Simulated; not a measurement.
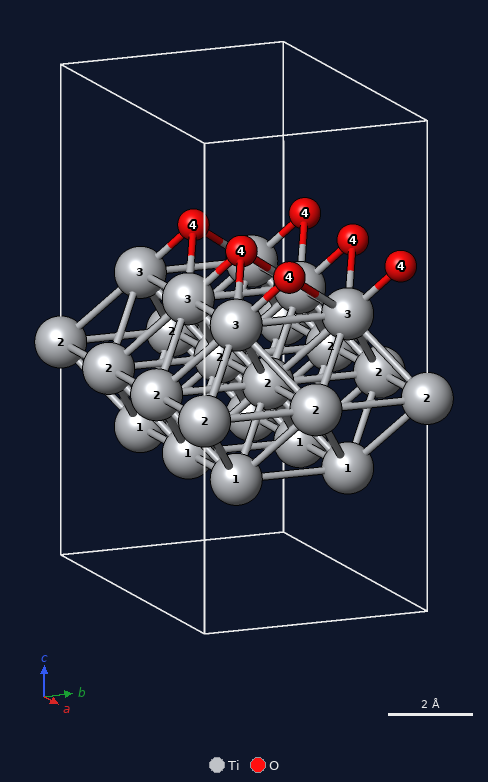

The starting structure (ball-and-stick view of the 3 × 2 repeat of the cell, with the vacuum cut short, seen slightly off an axis; atoms are numbered from 1 in the order of the input). An atom can appear more than once, as a periodic image.

## Ti$_{3}$O: geometry relaxation (part 1 of 2)

- system: Ti$_{3}$O (slab, 4 atoms in the cell)
- method: DFT PBE, scalar-relativistic, plane waves, PAW, no spin polarisation

The structure derives from an entry of the Crystallography Open Database. The input holds or restrains some coordinates. Forces given for the steps count only the free coordinates. Figures and captions count atoms from 1; the log counts them from 0 in places.

Output:
```
Engine: dft, x86_64-unknown-linux-gnu
Pseudopotentials: kind: paw
Pseudopotential: Ti, paw, valence charge 12, recommended cutoff 420 eV (normal), Ti.paw
Pseudopotential: O, paw, valence charge 6, recommended cutoff 420 eV (normal), O.paw
Functional definition: PBE
  parameter kappa = 0.804
  parameter beta = 0.06672455060314922
  exchange = pbe_x(kappa = kappa, mu = beta*pi^2/3)
  correlation = pbe_c(beta = beta)
Crystal: 4 atoms, lattice volume = 163.213 Å³
Basis set: ecut = 420 eV, 3157 PW (Γ), exchange–correlation on 40×40×270 points (8 copies of the dense FFT grid, shifted against one another)
Bands: 26, of which v1, the nominal top of the filled ones, is band 21 counted from 1 (20 counted from 0)
Symmetry: 2 space group operations
Space group: Cm (ITA 8), of the structure as read, at distance tolerance 5.5e-5 Å
k-points: 25 of 81 (time reversal used)
Non-local potential: Ti, projectors of the file, l = 0: 3, l = 1: 2, l = 2: 3, l = 3: 1
Non-local potential: O, projectors of the file, l = 0: 2, l = 1: 2, l = 2: 1
PAW form: soft (Blöchl's): semilocal exchange-correlation on the pseudo side does not see the compensation charge
PAW one-centre angular grid: Ti, 590 points (default); XC on 64 Gauss nodes
PAW one-centre angular grid: O, 110 points (default); XC on 64 Gauss nodes
Initial density: superposition of atomic densities (neutral atoms: chi_scale 0, normalization atom), corrected by the library's trained network
Initial wavefunctions: pseudopotential atomic-orbital guess
Functional: x = pbe(κ = 0.804, μ = 0.2195149727645171), c = pbe(β = 0.06672455060314922)
SCF iter   1: F=—  HF=-8065.260507 eV  |F-HF|=—  |Δ(HF+E_count)|=         —  Δρ=9.06e-3  dr2=7.63e-1  ethr=1.77e-3  p=-0.157 e·Å  D=-1.74e-1 V/Å  ΔV_dip=3.36 eV  dr2_dipole=2.19e-1  V_vac-E_F(+/−)=7.00/3.64 eV  ⟨swp⟩=7.0  Hψ=3254  notcnv=0
efield: sawtooth ramp at fractional position 0.8194 (placed from the atoms, in the widest stretch of the axis that holds none; the zero of the levels goes with the place), width 0.0400; the density the first Hamiltonian is built on has a dipole p = -0.157 e·Å; the dipole correction subtracts the counter field D = -1.74e-1 V/Å, which shifts the + side's vacuum level by +3.36 eV against the − side's; the planar-averaged density in the ramp window peaks in size at 8.7e-5 e/Å³
preconditioner: auto → LDOS  [metal: Δε(μ)=0.024 eV  Ē_g=4.611 eV  σ=0.100 eV  W_gap=0.14  n_scr=16 (ndim 8)  ℏωp=12.3 eV  f_vac=0.570  D(μ)=5.34/eV (n_scr^D=42)  β→1.0]
SCF iter   2: F=—  HF=-8065.246366 eV  |F-HF|=—  |Δ(HF+E_count)|=   1.41e-2  Δρ=5.39e-3  dr2=3.01e-1  ethr=1.77e-3  p=-0.165 e·Å  D=-1.83e-1 V/Å  ΔV_dip=3.54 eV  dr2_dipole=1.05e-1  V_vac-E_F(+/−)=7.54/4.00 eV  ⟨swp⟩=2.0  Hψ=946  notcnv=0  defer=1
SCF iter   3: F=—  HF=-8065.240011 eV  |F-HF|=—  |Δ(HF+E_count)|=   6.35e-3  Δρ=9.38e-4  dr2=3.14e-3  ethr=7.16e-4  p=-0.169 e·Å  D=-1.87e-1 V/Å  ΔV_dip=3.61 eV  dr2_dipole=8.15e-4  V_vac-E_F(+/−)=7.51/3.89 eV  ⟨swp⟩=2.0  Hψ=748  notcnv=0  defer=1
SCF iter   4: F=—  HF=-8065.240171 eV  |F-HF|=—  |Δ(HF+E_count)|=   1.60e-4  Δρ=4.14e-4  dr2=4.53e-4  ethr=7.48e-6  p=-0.170 e·Å  D=-1.88e-1 V/Å  ΔV_dip=3.64 eV  dr2_dipole=8.02e-7  V_vac-E_F(+/−)=7.55/3.91 eV  ⟨swp⟩=2.0  Hψ=864  notcnv=0
SCF iter   5: F=—  HF=-8065.240152 eV  |F-HF|=—  |Δ(HF+E_count)|=   1.91e-5  Δρ=1.27e-4  dr2=4.45e-5  ethr=1.08e-6  p=-0.169 e·Å  D=-1.88e-1 V/Å  ΔV_dip=3.63 eV  dr2_dipole=8.65e-6  V_vac-E_F(+/−)=7.54/3.92 eV  ⟨swp⟩=2.0  Hψ=877  notcnv=0
SCF iter   6: F=—  HF=-8065.240169 eV  |F-HF|=—  |Δ(HF+E_count)|=   1.66e-5  Δρ=5.88e-5  dr2=2.27e-5  ethr=3.72e-8  p=-0.169 e·Å  D=-1.88e-1 V/Å  ΔV_dip=3.62 eV  dr2_dipole=7.74e-6  V_vac-E_F(+/−)=7.54/3.92 eV  ⟨swp⟩=17.3  Hψ=6953  notcnv=0
SCF iter   7: F=-8065.240167 eV  HF=-8065.240170 eV  |F-HF|=2.83e-6  |Δ(HF+E_count)|=   1.25e-6  Δρ=1.91e-5  dr2=2.59e-6  ethr=3.72e-8  p=-0.169 e·Å  D=-1.88e-1 V/Å  ΔV_dip=3.62 eV  dr2_dipole=8.65e-7  V_vac-E_F(+/−)=7.54/3.92 eV  ⟨swp⟩=13.4  Hψ=6366  notcnv=0
SCF 1 converged in 7 iterations: F = -8065.240167 eV  dr2 = 2.59e-6
  Residual-converged pass: ⟨swp⟩=1.1  Hψ=753  notcnv=0  max |occ|·‖R‖ = 7.1e-9 eV (tolerance 1.0e-8 eV)  dr2=2.59e-6  dr2_onsite=4.43e-8  max |Δocc| = 1.4e-10
  greatest PAW one-centre occupation: 0.999 electrons in one spin orbital (limit 2), on the Ti atom at site 1 (counted from 0), in its partial waves of l = 0
relax step   1: F+E_penalty+E_count = -8065.24016694 eV  Δ(F+E_penalty+E_count) = +0.000e0 eV  max|allowed force component| = 3.574e0 eV/Å  Δτ_max = 0.0000 Å  (7 SCF iters, dr2 threshold 1.56e-5 eV, accepted)
Initial density: handed on by an earlier stage of this run
Initial wavefunctions: those handed on with the density
iter 1 solved again at ethr=1.27e-3 eV; its pass at ethr=3.10e-3 eV (dr2=5.35e-1 eV) is discarded
SCF iter   1: F=—  HF=-8065.814732 eV  |F-HF|=—  |Δ(HF+E_count)|=         —  Δρ=1.20e-2  dr2=4.71e-1  ethr=1.27e-3  p=-0.169 e·Å  D=-1.88e-1 V/Å  ΔV_dip=3.62 eV  dr2_dipole=2.18e-1  V_vac-E_F(+/−)=7.52/3.90 eV  ⟨swp⟩=1.7  Hψ=2551  notcnv=0
efield: sawtooth ramp at fractional position 0.8194 (handed on by an earlier solve), width 0.0400; the density the first Hamiltonian is built on has a dipole p = -0.169 e·Å; the dipole correction subtracts the counter field D = -1.88e-1 V/Å, which shifts the + side's vacuum level by +3.62 eV against the − side's; the planar-averaged density in the ramp window peaks in size at 4.6e-6 e/Å³
preconditioner: auto → LDOS  [metal: Δε(μ)=0.051 eV  Ē_g=5.007 eV  σ=0.100 eV  W_gap=0.27  n_scr=16 (ndim 8)  ℏωp=12.3 eV  f_vac=0.576  D(μ)=5.66/eV (n_scr^D=42)  β→1.0]
SCF iter   2: F=—  HF=-8065.762151 eV  |F-HF|=—  |Δ(HF+E_count)|=   5.26e-2  Δρ=6.46e-3  dr2=6.36e-2  ethr=1.12e-3  p=-0.086 e·Å  D=-9.56e-2 V/Å  ΔV_dip=1.84 eV  dr2_dipole=1.50e-2  V_vac-E_F(+/−)=5.85/4.00 eV  ⟨swp⟩=2.8  Hψ=1104  notcnv=0
SCF iter   3: F=—  HF=-8065.742522 eV  |F-HF|=—  |Δ(HF+E_count)|=   1.96e-2  Δρ=1.07e-3  dr2=1.82e-3  ethr=1.51e-4  p=-0.115 e·Å  D=-1.28e-1 V/Å  ΔV_dip=2.47 eV  dr2_dipole=2.10e-4  V_vac-E_F(+/−)=6.45/3.98 eV  ⟨swp⟩=2.9  Hψ=1253  notcnv=0
SCF iter   4: F=—  HF=-8065.741913 eV  |F-HF|=—  |Δ(HF+E_count)|=   6.09e-4  Δρ=2.39e-4  dr2=1.15e-4  ethr=4.33e-6  p=-0.113 e·Å  D=-1.25e-1 V/Å  ΔV_dip=2.41 eV  dr2_dipole=2.31e-5  V_vac-E_F(+/−)=6.39/3.98 eV  ⟨swp⟩=2.9  Hψ=1234  notcnv=0
SCF iter   5: F=-8065.741947 eV  HF=-8065.741945 eV  |F-HF|=1.85e-6  |Δ(HF+E_count)|=   3.21e-5  Δρ=7.65e-5  dr2=1.03e-5  ethr=2.38e-7  p=-0.113 e·Å  D=-1.25e-1 V/Å  ΔV_dip=2.41 eV  dr2_dipole=1.53e-8  V_vac-E_F(+/−)=6.39/3.98 eV  ⟨swp⟩=15.0  Hψ=6649  notcnv=0
SCF 2 converged in 5 iterations: F = -8065.741947 eV  dr2 = 1.03e-5
relax step   2: F+E_penalty+E_count = -8065.74194659 eV  Δ(F+E_penalty+E_count) = -5.018e-1 eV  max|allowed force component| = 1.410e0 eV/Å  Δτ_max = 0.1950 Å  (5 SCF iters, dr2 threshold 1.00e-4 eV, accepted)
iter 1 solved again at ethr=6.81e-4 eV; its pass at ethr=3.10e-3 eV (dr2=2.86e-1 eV) is discarded
SCF iter   1: F=—  HF=-8065.846465 eV  |F-HF|=—  |Δ(HF+E_count)|=         —  Δρ=7.05e-3  dr2=2.57e-1  ethr=6.81e-4  p=-0.113 e·Å  D=-1.25e-1 V/Å  ΔV_dip=2.41 eV  dr2_dipole=1.19e-1  V_vac-E_F(+/−)=6.38/3.97 eV  ⟨swp⟩=1.2  Hψ=2405  notcnv=0
efield: sawtooth ramp at fractional position 0.8194 (handed on by an earlier solve), width 0.0400; the density the first Hamiltonian is built on has a dipole p = -0.113 e·Å; the dipole correction subtracts the counter field D = -1.25e-1 V/Å, which shifts the + side's vacuum level by +2.41 eV against the − side's; the planar-averaged density in the ramp window peaks in size at 4.7e-6 e/Å³
preconditioner: auto → LDOS  [metal: Δε(μ)=0.011 eV  Ē_g=5.283 eV  σ=0.100 eV  W_gap=0.06  n_scr=16 (ndim 8)  ℏωp=12.3 eV  f_vac=0.580  D(μ)=6.03/eV (n_scr^D=50)  β→1.0]
SCF iter   2: F=—  HF=-8065.818489 eV  |F-HF|=—  |Δ(HF+E_count)|=   2.80e-2  Δρ=4.20e-3  dr2=2.52e-2  ethr=6.13e-4  p=-0.059 e·Å  D=-6.50e-2 V/Å  ΔV_dip=1.25 eV  dr2_dipole=1.36e-3  V_vac-E_F(+/−)=5.28/4.02 eV  ⟨swp⟩=2.4  Hψ=1018  notcnv=0
SCF iter   3: F=—  HF=-8065.810899 eV  |F-HF|=—  |Δ(HF+E_count)|=   7.59e-3  Δρ=8.54e-4  dr2=1.42e-3  ethr=6.00e-5  p=-0.076 e·Å  D=-8.43e-2 V/Å  ΔV_dip=1.63 eV  dr2_dipole=1.16e-4  V_vac-E_F(+/−)=5.64/4.01 eV  ⟨swp⟩=2.8  Hψ=1267  notcnv=0  defer=2
SCF iter   4: F=—  HF=-8065.810481 eV  |F-HF|=—  |Δ(HF+E_count)|=   4.18e-4  Δρ=1.73e-4  dr2=6.73e-5  ethr=3.39e-6  p=-0.074 e·Å  D=-8.16e-2 V/Å  ΔV_dip=1.58 eV  dr2_dipole=1.20e-5  V_vac-E_F(+/−)=5.59/4.01 eV  ⟨swp⟩=2.9  Hψ=1224  notcnv=0  defer=1
SCF iter   5: F=-8065.810503 eV  HF=-8065.810504 eV  |F-HF|=5.49e-7  |Δ(HF+E_count)|=   2.30e-5  Δρ=6.12e-5  dr2=7.95e-6  ethr=1.60e-7  p=-0.073 e·Å  D=-8.13e-2 V/Å  ΔV_dip=1.57 eV  dr2_dipole=3.18e-7  V_vac-E_F(+/−)=5.58/4.01 eV  ⟨swp⟩=18.0  Hψ=7186  notcnv=0
SCF 3 converged in 5 iterations: F = -8065.810503 eV  dr2 = 7.95e-6
relax step   3: F+E_penalty+E_count = -8065.81050341 eV  Δ(F+E_penalty+E_count) = -6.856e-2 eV  max|allowed force component| = 2.227e-1 eV/Å  Δτ_max = 0.1121 Å  (5 SCF iters, dr2 threshold 1.00e-4 eV, accepted)
SCF iter   1: F=—  HF=-8065.812734 eV  |F-HF|=—  |Δ(HF+E_count)|=         —  Δρ=9.83e-4  dr2=5.75e-3  ethr=1.02e-4  p=-0.073 e·Å  D=-8.13e-2 V/Å  ΔV_dip=1.57 eV  dr2_dipole=2.67e-3  V_vac-E_F(+/−)=5.58/4.01 eV  ⟨swp⟩=2.0  Hψ=1207  notcnv=0
efield: sawtooth ramp at fractional position 0.8194 (handed on by an earlier solve), width 0.0400; the density the first Hamiltonian is built on has a dipole p = -0.073 e·Å; the dipole correction subtracts the counter field D = -8.13e-2 V/Å, which shifts the + side's vacuum level by +1.57 eV against the − side's; the planar-averaged density in the ramp window peaks in size at 5.3e-6 e/Å³
preconditioner: auto → LDOS  [metal: Δε(μ)=0.017 eV  Ē_g=5.346 eV  σ=0.100 eV  W_gap=0.09  n_scr=16 (ndim 8)  ℏωp=12.3 eV  f_vac=0.580  D(μ)=5.99/eV (n_scr^D=50)  β→1.0]
SCF iter   2: F=—  HF=-8065.812155 eV  |F-HF|=—  |Δ(HF+E_count)|=   5.79e-4  Δρ=5.32e-4  dr2=4.71e-4  ethr=1.37e-5  p=-0.081 e·Å  D=-8.94e-2 V/Å  ΔV_dip=1.73 eV  dr2_dipole=7.08e-5  V_vac-E_F(+/−)=5.73/4.00 eV  ⟨swp⟩=2.0  Hψ=993  notcnv=0
SCF iter   3: F=—  HF=-8065.812135 eV  |F-HF|=—  |Δ(HF+E_count)|=   2.02e-5  Δρ=1.07e-4  dr2=2.48e-5  ethr=1.12e-6  p=-0.078 e·Å  D=-8.69e-2 V/Å  ΔV_dip=1.68 eV  dr2_dipole=4.56e-6  V_vac-E_F(+/−)=5.68/4.00 eV  ⟨swp⟩=3.2  Hψ=1127  notcnv=0
SCF iter   4: F=-8065.812131 eV  HF=-8065.812131 eV  |F-HF|=2.58e-7  |Δ(HF+E_count)|=   3.82e-6  Δρ=1.92e-5  dr2=1.16e-6  ethr=7.38e-9  p=-0.079 e·Å  D=-8.72e-2 V/Å  ΔV_dip=1.68 eV  dr2_dipole=3.33e-7  V_vac-E_F(+/−)=5.69/4.00 eV  ⟨swp⟩=16.5  Hψ=6912  notcnv=0
SCF 4 converged in 4 iterations: F = -8065.812131 eV  dr2 = 1.16e-6
relax step   4: F+E_penalty+E_count = -8065.81213072 eV  Δ(F+E_penalty+E_count) = -1.627e-3 eV  max|allowed force component| = 2.305e-3 eV/Å  Δτ_max = 0.0145 Å  (4 SCF iters, dr2 threshold 3.10e-6 eV, accepted)
iter 1 solved again at ethr=2.66e-9 eV; its pass at ethr=3.10e-3 eV (dr2=1.12e-6 eV) is discarded
SCF iter   1: F=—  HF=-8065.812045 eV  |F-HF|=—  |Δ(HF+E_count)|=         —  Δρ=1.91e-5  dr2=1.12e-6  ethr=2.66e-9  p=-0.079 e·Å  D=-8.72e-2 V/Å  ΔV_dip=1.68 eV  dr2_dipole=3.11e-7  V_vac-E_F(+/−)=5.69/4.00 eV  ⟨swp⟩=1.0  Hψ=1900  notcnv=0
efield: sawtooth ramp at fractional position 0.8194 (handed on by an earlier solve), width 0.0400; the density the first Hamiltonian is built on has a dipole p = -0.079 e·Å; the dipole correction subtracts the counter field D = -8.72e-2 V/Å, which shifts the + side's vacuum level by +1.68 eV against the − side's; the planar-averaged density in the ramp window peaks in size at 5.7e-6 e/Å³
preconditioner: auto → LDOS  [metal: Δε(μ)=0.015 eV  Ē_g=5.333 eV  σ=0.100 eV  W_gap=0.08  n_scr=16 (ndim 8)  ℏωp=12.3 eV  f_vac=0.580  D(μ)=6.00/eV (n_scr^D=50)  β→1.0]
SCF iter   2: F=—  HF=-8065.812132 eV  |F-HF|=—  |Δ(HF+E_count)|=   8.69e-5  Δρ=1.24e-5  dr2=2.65e-7  ethr=2.66e-9  p=-0.079 e·Å  D=-8.73e-2 V/Å  ΔV_dip=1.69 eV  dr2_dipole=1.03e-8  V_vac-E_F(+/−)=5.69/4.00 eV  ⟨swp⟩=2.0  Hψ=1105  notcnv=0
SCF iter   3: F=-8065.812132 eV  HF=-8065.812132 eV  |F-HF|=1.88e-8  |Δ(HF+E_count)|=   1.92e-9  Δρ=4.20e-6  dr2=3.25e-8  ethr=2.38e-10  p=-0.079 e·Å  D=-8.73e-2 V/Å  ΔV_dip=1.68 eV  dr2_dipole=3.62e-10  V_vac-E_F(+/−)=5.69/4.00 eV  ⟨swp⟩=12.3  Hψ=5105  notcnv=0
SCF 5 converged in 3 iterations: F = -8065.812132 eV  dr2 = 3.25e-8
relax step   5: F+E_penalty+E_count = -8065.81213193 eV  Δ(F+E_penalty+E_count) = -1.213e-6 eV  max|allowed force component| = 1.531e-3 eV/Å  Δτ_max = 0.0000 Å  (3 SCF iters, accepted)
```

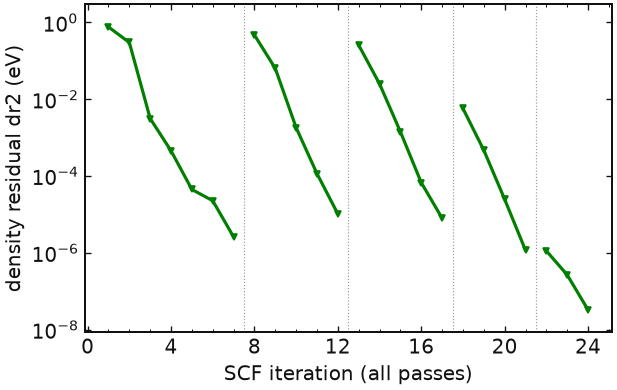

Convergence of the self-consistent field: density residual dr2 against the SCF iteration. The dotted lines part the SCF passes of the relaxation: geometry steps, rejected trials and re-solves on a re-selected basis. The 5 passes take 3 to 7 iterations each, 24 in all.

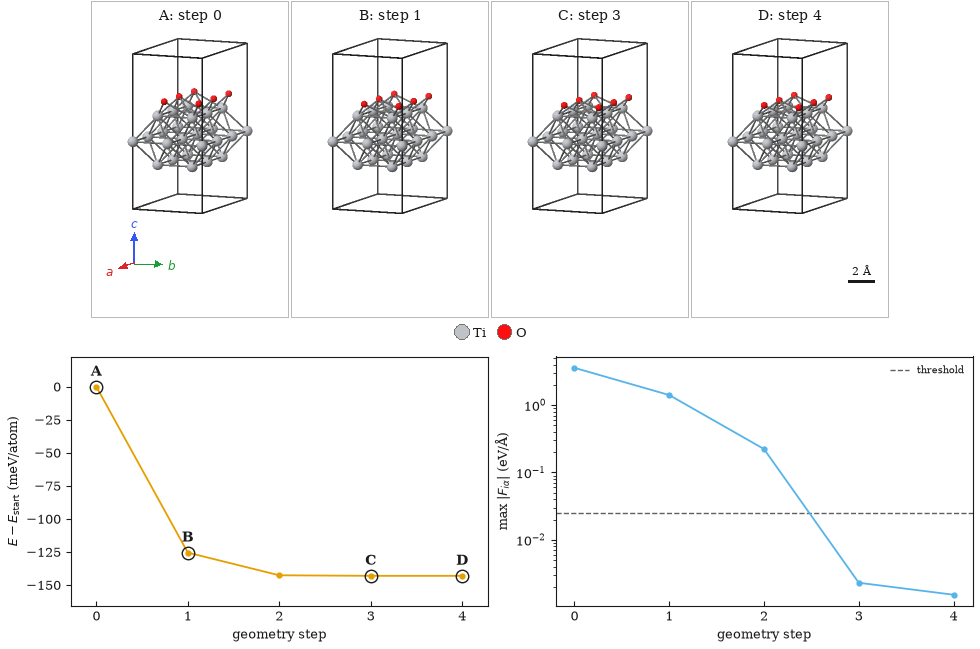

Frames of the restrained relaxation (ball-and-stick view of the 3 × 2 repeat of the cell, with the vacuum cut short, seen slightly off an axis) above the curves, on which the letters mark them (the first geometry is step 0 here and step 1 in the log).

The PBE relaxation behind this (4 atoms in its input) needed 61 s (wall time) on one thread of AMD EPYC 7R43 (Zen 3). Launch command: `dft run input.yaml --threads 1 --pin off --max-ram 3072MiB --backend cpu --events-out ev --progress --plain --runs-dir out`. The host was shared, so the time is rough. The program was a development build.
